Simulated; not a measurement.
**BAs: 7 runs along one coordinate**

System: BAs (F-43m, 2 atoms in the cell).
Method: Kohn-Sham DFT of a periodic cell, PBE, all-electron LAPW, scalar-relativistic, no spin polarisation.

The 7 runs differ only in the geometry, by an even scaling of the cell at fixed fractional positions. The structure derives from an entry of the Crystallography Open Database.

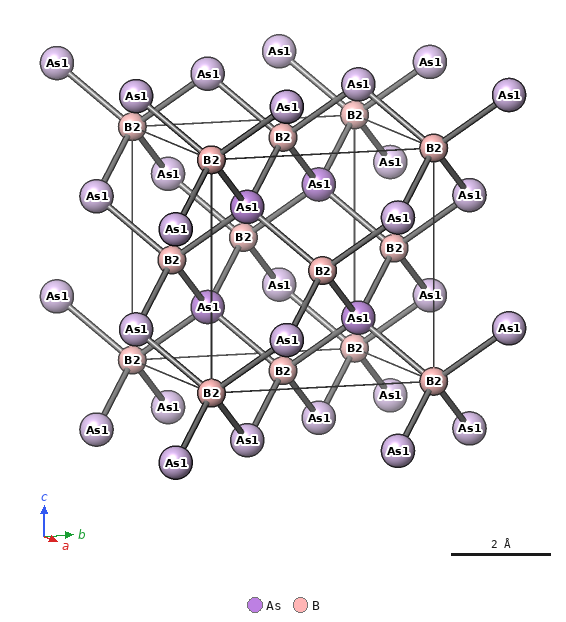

Figure 1. The structure of run 4 (ball-and-stick view of the cell 4 times as large as that of the calculation, set on its symmetry axes, seen slightly off an axis; neighbours outside the cell are drawn fainter; atoms are numbered from 1 in the order of the input).

## Input of run 4
```yaml
crystal:
  lattice:
    - [0.0, 2.3885, 2.3885]
    - [2.3885, 0.0, 2.3885]
    - [2.3885, 2.3885, 0.0]
  atoms:
    - { symbol: As, position: [0.75, 0.75, 0.75] }
    - { symbol: B, position: [0.0, 0.0, 0.0] }
kpoints:
  mp_grid: { grid: [10, 10, 10] }
scf:
  occupations: { method: fermi_dirac, width: 0.05 }
hamiltonian:
  xc: pbe
  pseudopotentials: { kind: all_electron, lapw: { basis_error: 0.0005 } }
output:
  forces: true
  stress: true
  eigenvalues: true
```

Command:
```bash
dft run input.yaml --threads 1 --pin off --max-ram 2560MiB --backend cpu --events-out ev --progress --plain --runs-dir out
```

Lattice vectors (Å) and fractional positions of run 4:
```
   0.000000    2.388500    2.388500
   2.388500    0.000000    2.388500
   2.388500    2.388500    0.000000
As  0.750000  0.750000  0.750000
B   0.000000  0.000000  0.000000
```

Run 5 differs from it as follows:
```diff
-    - [0.0, 2.3885, 2.3885]
-    - [2.3885, 0.0, 2.3885]
-    - [2.3885, 2.3885, 0.0]
+    - [0.0, 2.4043183418, 2.4043183418]
+    - [2.4043183418, 0.0, 2.4043183418]
+    - [2.4043183418, 2.4043183418, 0.0]
```

## Results, with one run withheld

```csv
run,volume per atom (Å³),"free energy per atom, from the lowest run given (meV)",pressure (GPa),gap on the mesh (eV)
1,12.809,38.32,12.72,1.12
2,13.081,19.87,9.05,1.14
3,13.354,7.35,5.73,1.17
4,13.626,0.21,2.73,1.19
5,13.899,?,?,?
6,14.171,0.00,−2.43,1.23
7,14.444,6.06,−4.65,1.24
```

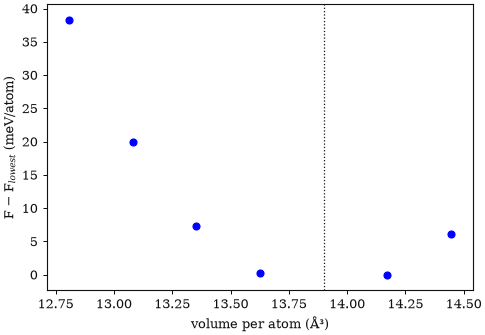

Figure 2. Free energy per atom of the runs given; the dotted line marks run 5.

Estimate the energy of run 5 from the others.

A cubic polynomial in V^(−2/3) (the Birch–Murnaghan form), fitted to the 6 runs given, misses them by at most 0.01 meV per atom. With x = V^(−2/3) − 0.17585 Å⁻², it reads F = 1.4613 + 2466.9 x + 4.299e+05 x² + 2.3382e+05 x³ (meV per atom). At run 5 it gives −2.08 meV per atom, and the run itself gives −2.09. The slope of the fit gives a pressure −dF/dV of 0.01 GPa there, and the run prints 0.02 GPa. The fit has its minimum at 13.900 Å³ per atom, where V d²F/dV² gives 131 GPa: the bulk modulus at this level, since symmetry fixes the shape and the positions. The gap on the mesh goes, without turning, from 1.12 eV in run 1 to 1.24 eV in run 7; run 5 has 1.21 eV. These are gaps of this functional on this mesh, which can miss the band edges; they aren't the measured gap.

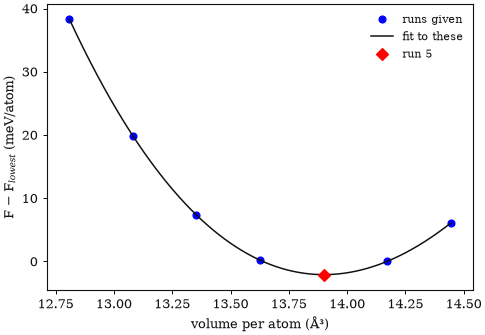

Figure 3. The fit and the withheld run.

## Output, shortened to warnings, some set-up lines, iterations and results (run 5)
```
Basis set: ecut = 338.0868454089384 eV, 387 PW (Γ), exchange–correlation at level 2
Symmetry: 24 space group operations
k-points: 47 of 1000 (time reversal used)
Initial density: superposition of atomic densities (chi_scale 0.1, normalization cell, long waves kept (reshape's long-wave potential 0.00 eV rms))
[...]
SCF iter   1: F=—  HF=-62200.755579 eV  |F-HF|=—  |Δ(HF+E_count)|=         —  Δρ=6.89e-2  dr2=1.75e0  ethr=6.24e-3  ⟨swp⟩=2.0  Hψ=5628  notcnv=0
SCF iter   2: F=—  HF=-62200.211638 eV  |F-HF|=—  |Δ(HF+E_count)|=   5.44e-1  Δρ=2.35e-2  dr2=1.46e-1  ethr=5.22e-4  ⟨swp⟩=2.0  Hψ=4405  notcnv=0
SCF iter   3: F=—  HF=-62200.174655 eV  |F-HF|=—  |Δ(HF+E_count)|=   3.70e-2  Δρ=1.01e-2  dr2=2.33e-2  ethr=5.22e-4  ⟨swp⟩=2.0  Hψ=2397  notcnv=0
SCF iter   4: F=—  HF=-62200.173195 eV  |F-HF|=—  |Δ(HF+E_count)|=         —  Δρ=2.77e-3  dr2=1.85e-3  ethr=8.31e-5  ⟨swp⟩=2.0  Hψ=2394  notcnv=0
SCF iter   5: F=—  HF=-62200.172436 eV  |F-HF|=—  |Δ(HF+E_count)|=   7.59e-4  Δρ=5.34e-4  dr2=5.19e-5  ethr=6.62e-6  ⟨swp⟩=2.6  Hψ=2251  notcnv=0
SCF iter   6: F=—  HF=-62200.172479 eV  |F-HF|=—  |Δ(HF+E_count)|=   4.29e-5  Δρ=7.55e-5  dr2=1.15e-6  ethr=1.85e-7  ⟨swp⟩=3.0  Hψ=2358  notcnv=0
SCF iter   7: F=-62200.172481 eV  HF=-62200.172481 eV  |F-HF|=1.67e-8  |Δ(HF+E_count)|=   1.69e-6  Δρ=6.72e-6  dr2=1.04e-8  ethr=4.11e-9  ⟨swp⟩=3.0  Hψ=2381  notcnv=0
SCF 1 converged in 7 iterations: F = -62200.172481 eV  dr2 = 1.04e-8
SCF converged after 7 iterations
Free energy (F): -62200.172481 eV
Harris-Foulkes:  -62200.172481 eV  (|F-HF|=1.67e-8)
Internal energy: -62200.172481 eV  (E = F + TS)
E sigma→0 (E₀):  -62200.172481 eV
Entropy (-TS):   -0.000000 eV (-0.000 meV/atom)
Fermi energy:    11.985206 eV
--- Per-component energies (eV) ---
  E_band       = -1581.393880
  E_kinetic    = 63569.308740
  E_xc         = -2393.370554
  E_electrostatic = -123376.110667  (all electrons and nuclei)
  E_smearing   = -0.000000  (= −TS)
  E_closure    = 0.000000  (closes the sum)
  E_atoms      = -62188.745975  (free atoms, spherical and without spin; not in F)
  Σ components = -62200.172481   (vs F -62200.172481, Δ=0.00e0)
  Basis errors (estimates in eV, not in F): energy 2.7e-4 per atom: plane waves 2.6e-4 (1.5e-4 summed), levels above the bands 4.4e-80, relativity 2.0e-8, radial functions 9.7e-6, core shells 3.6e-12; eigenvalues (radial functions only) 1.2e-6; not estimated: angular momenta, meshes, grids; target …
--- Forces (eV/Å), atoms counted from 1 ---
  atom   1  As     0.00000000    -0.00000000     0.00000000
  atom   2  B     -0.00000000    -0.00000000    -0.00000000
  max |Σ_I F_I| component: 2.31e-17 eV/Å
--- Stress (GPa, compression-positive) ---
        0.019150      -0.000000      -0.000000
       -0.000000       0.019150       0.000000
       -0.000000       0.000000       0.019150
  P = ⅓ Tr σ = 0.0191 GPa (0.191 kbar)
```

Run times: 7 timed runs behind this (PBE single point; inputs of 2 atoms) took 8.1 to 12 s of wall time each (median 11 s), on one thread of Intel Xeon 6975P-C (Granite Rapids). The hosts were shared with other jobs. The program was a development build.
